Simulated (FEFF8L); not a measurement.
# EXAFS of NbAs at the As K edge

NbAs in the tetragonal space group I4₁md, a = 3.452 Å and c = 11.680 Å. The EXAFS of the As atoms was computed with FEFF from the structure: scattering paths within 5.4 Å, amplitude factor 0.9. Left: the oscillations, weighted by k². Right: the size of their Fourier transform over k from 3 to 14.5 1/Å. Ticks at the foot mark the neighbours' distances.

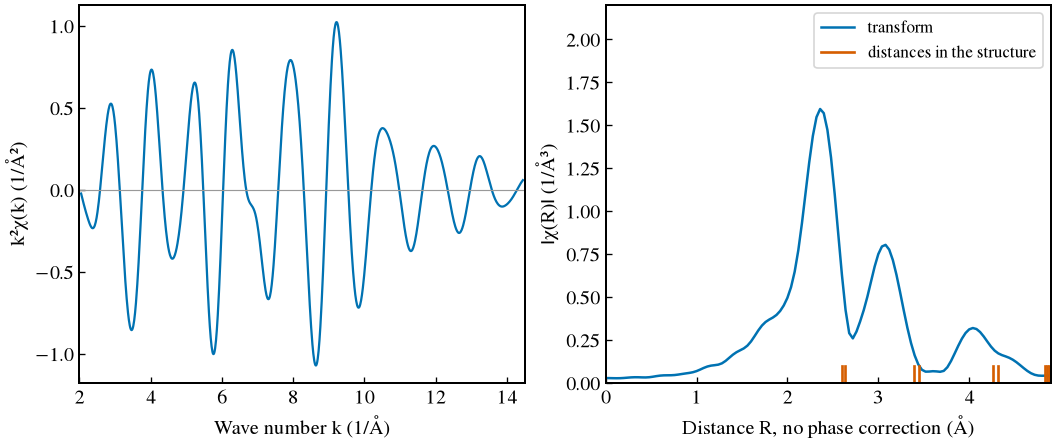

The nearest neighbours are six Nb at 2.60 to 2.63 Å, eight As at 3.39 to 3.45 Å, six Nb at 4.27 to 4.32 Å, 12 As at 4.84 to 4.88 Å and one Nb at 4.86 Å. The transform's peaks needn't stand at these distances: no phase correction is made, shells interfere, scattering over several neighbours adds peaks of its own, and a heavy neighbour alone can give two peaks. The damping is that of 300 K in a Debye model with an assumed Debye temperature of 270 K. One Debye temperature serves for all pairs, so stiff bonds are damped too much and soft ones too little.

Cost of the run (FEFF8L, EXAFS paths, NbAs, core hole full): 12 s of wall time on 1 thread of Arm Neoverse N1, shared host.
